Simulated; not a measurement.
# CH5NO2Si: one molecule under many settings

Aim: run CH5NO2Si under a spread of inputs, and see what each costs and gives.

The runs use an electronic-structure code, Gaussian basis; the settings change from run to run.

## Step 1: The molecule

The geometry comes from an earlier relaxation with PBE0-D4 in a triple-zeta def2 set; it is a stationary point, not always the lowest conformer.

SMILES `N[Si]1(O)CO1`, 10 atoms, charge 0, spin multiplicity 1.

Atoms are counted from 1 here; the program's logs count them from 0.

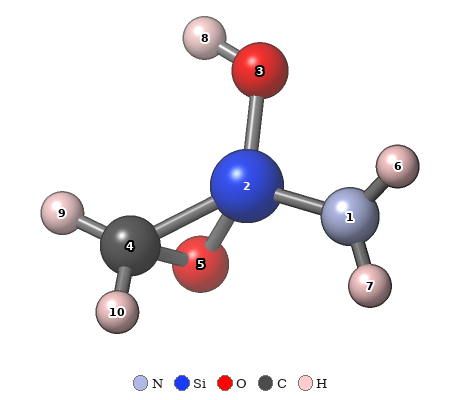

The structure; nitrogen light blue, silicon blue, oxygen red, carbon dark grey, hydrogen pink; atoms are numbered from 1 in the order of the file.

## Step 2: r2SCAN0/def2-TZVP

Set apart from the defaults: atoms shaken by 0.08 Å.

in.yaml

```yaml
crystal:
  periodic: [false, false, false]
  atoms:
    - {symbol: N, position_ang: [-0.295942, 1.429996, 0.938417]}
    - {symbol: Si, position_ang: [-0.056786, -0.165946, 0.126396]}
    - {symbol: O, position_ang: [-0.296442, -1.030748, 1.396324]}
    - {symbol: C, position_ang: [0.581850, -0.586109, -1.322684]}
    - {symbol: O, position_ang: [-0.677380, -0.039173, -1.241136]}
    - {symbol: H, position_ang: [-0.312622, 1.450394, 2.089097]}
    - {symbol: H, position_ang: [-0.088954, 2.151594, 0.593083]}
    - {symbol: H, position_ang: [-0.343816, -2.100263, 1.108072]}
    - {symbol: H, position_ang: [0.803051, -1.611486, -1.556930]}
    - {symbol: H, position_ang: [1.330552, 0.314329, -1.755927]}
basis:
  gaussian: {orbitals: def2-TZVP}
hamiltonian: {xc: {name: r2SCAN0}}
output: {forces: true}
```

Launch:

```bash
$ dft run in.yaml --threads 4 --pin off --events-out ev --progress --plain --max-ram 10444MiB
```

Output, shortened:

```text
Functional definition: r2SCAN0
  name "r2SCAN0"
  cite "Bursch, Neugebauer, Ehlert & Grimme, J. Chem. Phys. 156, 134105 (2022) doi:10.1063/5.0086040"
  cite "Furness, Kaplan, Ning, Perdew & Sun, J. Phys. Chem. Lett. 11, 8208 (2020) doi:10.1021/acs.jpclett.0c02405"
  cite "Furness, Kaplan, Ning, Perdew & Sun, J. Phys. Chem. Lett. 11, 9248 (2020) doi:10.1021/acs.jpclett.0c03077"
  parent r2scan
[...]
1125 factors; their error is unknown
[...]
mean field -14576.17255924 eV, -535.6644614675 hartree, gradient 2.0e-5 eV, S^2 0.000000; 0 other end points of the search recorded, 0 dependent functions left out
[...]
reference -14576.17256811 eV, -535.6644617934 hartree; 24, 24 occupied and 167, 167 virtual orbitals, 1125 factors
Total energy: -14576.17256811 eV, -535.6644617934 hartree
Atom 0 at    -0.295942     1.429996     0.938417 Å, force    -3.113483   -15.181819     9.405520 eV/Å
Atom 1 at    -0.056786    -0.165946     0.126396 Å, force    -0.069111     6.385243     8.814724 eV/Å
Atom 2 at    -0.296442    -1.030748     1.396324 Å, force    -0.983309    -7.421448     0.489709 eV/Å
Atom 3 at     0.581850    -0.586109    -1.322684 Å, force     7.390432     1.741527    -3.987183 eV/Å
Atom 4 at    -0.677380    -0.039173    -1.241136 Å, force    -5.630500    -0.051412    -5.037586 eV/Å
Atom 5 at    -0.312622     1.450394     2.089097 Å, force     0.273914    -0.072281    -4.630584 eV/Å
Atom 6 at    -0.088954     2.151594     0.593083 Å, force     3.678945    13.298933    -6.141562 eV/Å
Atom 7 at    -0.343816    -2.100263     1.108072 Å, force     0.230680     4.629486     1.608147 eV/Å
Atom 8 at     0.803051    -1.611486    -1.556930 Å, force    -0.292397    -0.182790    -1.083585 eV/Å
Atom 9 at     1.330552     0.314329    -1.755927 Å, force    -1.485170    -3.145439     0.562400 eV/Å
Dipole moment:     0.292995    -0.362077     0.180863 e Å
```

Wall time 3.3 s (4 threads of Intel Xeon Platinum 8375C at 2.90GHz, shared host); peak memory 0.48 GiB.

Largest force 18.129 eV/Å, dipole 2.40 D.

## Step 3: SVWN5/6-31G

Set apart from the defaults: charge -1, multiplicity 2, finite nuclei.

in.yaml

```yaml
crystal:
  periodic: [false, false, false]
  atoms:
    - {symbol: N, position_ang: [-0.159286, 1.390267, 1.032635]}
    - {symbol: Si, position_ang: [-0.181697, -0.071638, 0.208164]}
    - {symbol: O, position_ang: [-0.531770, -1.186031, 1.344348]}
    - {symbol: C, position_ang: [0.627611, -0.467844, -1.346567]}
    - {symbol: O, position_ang: [-0.847766, -0.112336, -1.284385]}
    - {symbol: H, position_ang: [-0.145900, 1.444767, 2.035273]}
    - {symbol: H, position_ang: [-0.164230, 2.282142, 0.572417]}
    - {symbol: H, position_ang: [-0.482430, -2.105869, 1.081062]}
    - {symbol: H, position_ang: [0.780571, -1.484029, -1.708266]}
    - {symbol: H, position_ang: [1.188095, 0.259374, -1.931782]}
basis:
  gaussian: {orbitals: 6-31G, nuclear_model: gaussian}
total_charge: -1
magnetization: {spin_polarized: true, initial_magnetization: 1}
hamiltonian: {xc: {name: SVWN5}}
```

Same command.

Output:

```text
Functional definition: SVWN5
  name "SVWN5"
  cite "Dirac, Proc. Camb. Phil. Soc. 26, 376 (1930) doi:10.1017/S0305004100016108"
  cite "Slater, Phys. Rev. 81, 385 (1951) doi:10.1103/PhysRev.81.385"
  cite "Vosko, Wilk & Nusair, Can. J. Phys. 58, 1200 (1980) doi:10.1139/p80-159"
  exchange = slater_x
  correlation = vwn5_c
709 factors; integrals over basis functions are off by at most 2.7e-4 eV
mean field evaluation 1: about -14482.4993 eV, gradient 4.6e1 eV
mean field evaluation 2: about -14462.2928 eV, gradient 7.9e1 eV
mean field evaluation 4: about -14491.2787 eV, gradient 8.9e0 eV
mean field evaluation 8: about -14491.6606 eV, gradient 4.4e-1 eV
mean field evaluation 16: about -14491.6627 eV, gradient 3.8e-4 eV
mean field -14491.66266094 eV, -532.5587799878 hartree, gradient 9.7e-6 eV, S^2 0.750537; 2 other end points of the search recorded, 0 dependent functions left out
reference -14491.66269258 eV, -532.5587811504 hartree; 25, 24 occupied and 34, 35 virtual orbitals, 709 factors
Total energy: -14491.66269258 eV, -532.5587811504 hartree
```

Run time: 0.75 s. Hardware: 4 threads of Intel Xeon Platinum 8375C at 2.90GHz, shared host.

⟨S²⟩ 0.751.

## Step 4: B2PLYP/STO-3G

This run has a grid of angular degree 11, a point charge of 0.50 e beside it, the search for lower states set to off.

in.yaml, as its differences from that of step 3:

```diff
@@ -14,5 +14,4 @@
 basis:
-  gaussian: {orbitals: 6-31G, nuclear_model: gaussian}
-total_charge: -1
-magnetization: {spin_polarized: true, initial_magnetization: 1}
-hamiltonian: {xc: {name: SVWN5}}
+  gaussian: {orbitals: STO-3G, final_grid: {core_spheres: 5, valence_spheres: 4, degree: 11}, point_charges: [{charge: 0.50, position_ang: [5.656, 0.285, 0.648]}]}
+hamiltonian: {xc: {name: B2PLYP}}
+scf: {lower_state_search: off}
```

Same command.

Output, shortened:

```text
Functional definition: B2PLYP
  name "B2PLYP"
  cite "Grimme, J. Chem. Phys. 124, 034108 (2006) doi:10.1063/1.2148954"
  cite "Becke, Phys. Rev. A 38, 3098 (1988) doi:10.1103/PhysRevA.38.3098"
  cite "Lee, Yang & Parr, Phys. Rev. B 37, 785 (1988) doi:10.1103/PhysRevB.37.785"
[...]
452 factors; integrals over basis functions are off by at most 3.0e-5 eV
[...]
mean field -14382.56312187 eV, -528.5494458774 hartree, gradient 1.6e-6 eV, S^2 0.000000; 0 other end points of the search recorded, 0 dependent functions left out
9 core orbitals not correlated: weight in the atoms' cores, before any rotation towards them, 0.999 or more for the frozen orbitals, at most 0.000 for the correlated occupied ones
reference -14382.56338036 eV, -528.5494553765 hartree; 15, 15 occupied and 10, 10 virtual orbitals, 452 factors
second order -7.61429636 eV of doubles, -0.00000000 eV of singles
Total energy: -14384.61924037 eV, -528.6250068387 hartree
Checks for a lower state left out: stability, starts, cluster_reference, orbital_swaps, neighbouring_geometries, increment
```

It took 0.25 s on 4 threads of Intel Xeon Platinum 8375C at 2.90GHz, shared host.

## Step 5: CCSD/cc-pVTZ-DK

This run has correlated electrons set to outside_noble_gas.

in.yaml, as its differences from that of step 4:

```diff
@@ -14,4 +14,4 @@
 basis:
-  gaussian: {orbitals: STO-3G, final_grid: {core_spheres: 5, valence_spheres: 4, degree: 11}, point_charges: [{charge: 0.50, position_ang: [5.656, 0.285, 0.648]}]}
-hamiltonian: {xc: {name: B2PLYP}}
-scf: {lower_state_search: off}
+  gaussian: {orbitals: cc-pVTZ-DK}
+hamiltonian: {xc: {name: HF}}
+correlation: {method: ccsd, electrons: outside_noble_gas}
```

Same command.

Output, shortened:

```text
Functional definition: HF
  name "HF"
  cite "Fock, Z. Phys. 61, 126 (1930) doi:10.1007/BF01340294"
  parent pbe
[...]
1305 factors; integrals over basis functions are off by at most 1.3e-3 eV
[...]
mean field -14553.16012379 eV, -534.8187700631 hartree, gradient 1.3e-6 eV, S^2 0.000000; 0 other end points of the search recorded, 0 dependent functions left out
9 core orbitals not correlated: weight in the atoms' cores, before any rotation towards them, 1.000 or more for the frozen orbitals, at most 0.000 for the correlated occupied ones
reference -14553.16012379 eV, -534.8187700631 hartree; 15, 15 occupied and 200, 200 virtual orbitals, 1305 factors
second order -26.43460070 eV of doubles, -0.00000000 eV of singles
cycle   1  -26.29474500 eV  change    1.4e-1 eV  update   1.0e-1
[...]
cycle   9  -27.00637095 eV  change   -1.7e-5 eV  update   2.0e-5
Total energy: -14580.16649474 eV, -535.8112358898 hartree
Relativity: scalar
```

It took 27 s on 4 threads of Intel Xeon Platinum 8375C at 2.90GHz, shared host; peak memory 3.7 GiB.

T1 0.012.

## Step 6: B3LYP5/def2-SVP

Set apart from the defaults: charge +1, multiplicity 2.

in.yaml, as its differences from that of step 5:

```diff
@@ -14,4 +14,6 @@
 basis:
-  gaussian: {orbitals: cc-pVTZ-DK}
-hamiltonian: {xc: {name: HF}}
-correlation: {method: ccsd, electrons: outside_noble_gas}
+  gaussian: {orbitals: def2-SVP}
+total_charge: 1
+magnetization: {spin_polarized: true, initial_magnetization: 1}
+hamiltonian: {xc: {name: B3LYP5}}
+output: {forces: true}
```

The command is unchanged.

Output, shortened:

```text
Functional definition: B3LYP5
  name "B3LYP5"
  cite "Stephens, Devlin, Chabalowski & Frisch, J. Phys. Chem. 98, 11623 (1994) doi:10.1021/j100096a001"
  cite "Becke, Phys. Rev. A 38, 3098 (1988) doi:10.1103/PhysRevA.38.3098"
  cite "Lee, Yang & Parr, Phys. Rev. B 37, 785 (1988) doi:10.1103/PhysRevB.37.785"
  cite "Vosko, Wilk & Nusair, Can. J. Phys. 58, 1200 (1980) doi:10.1139/p80-159"
[...]
972 factors; integrals over basis functions are off by at most 1.3e-3 eV
[...]
mean field -14560.50557215 eV, -535.0887103113 hartree, gradient 5.4e-5 eV, S^2 0.758653; 2 other end points of the search recorded, 0 dependent functions left out
[...]
reference -14560.50578273 eV, -535.0887180500 hartree; 24, 23 occupied and 75, 76 virtual orbitals, 972 factors
Total energy: -14560.50578273 eV, -535.0887180500 hartree
Atom 0 at    -0.159286     1.390267     1.032635 Å, force     0.235311    -0.177881    -0.787988 eV/Å
Atom 1 at    -0.181697    -0.071638     0.208164 Å, force    -1.766525    -0.291975     4.289408 eV/Å
Atom 2 at    -0.531770    -1.186031     1.344348 Å, force     0.400113     0.551406    -0.525136 eV/Å
Atom 3 at     0.627611    -0.467844    -1.346567 Å, force    -1.224087     0.338387    -3.365163 eV/Å
Atom 4 at    -0.847766    -0.112336    -1.284385 Å, force     1.729856    -0.326318    -0.980507 eV/Å
Atom 5 at    -0.145900     1.444767     2.035273 Å, force     0.059651     0.034385     0.868613 eV/Å
Atom 6 at    -0.164230     2.282142     0.572417 Å, force     0.049692     0.811869    -0.293972 eV/Å
Atom 7 at    -0.482430    -2.105869     1.081062 Å, force    -0.099644    -0.740938     0.153380 eV/Å
Atom 8 at     0.780571    -1.484029    -1.708266 Å, force     0.230665    -0.649129     0.515522 eV/Å
Atom 9 at     1.188095     0.259374    -1.931782 Å, force     0.384968     0.450194     0.125843 eV/Å
Dipole moment:     0.531652     0.189701    -0.015529 e Å
```

Wall time 2.7 s (4 threads of Intel Xeon Platinum 8375C at 2.90GHz, shared host); peak memory 0.27 GiB.

Largest force 4.648 eV/Å, ⟨S²⟩ 0.759.

(Continued in part 2 of 2.)
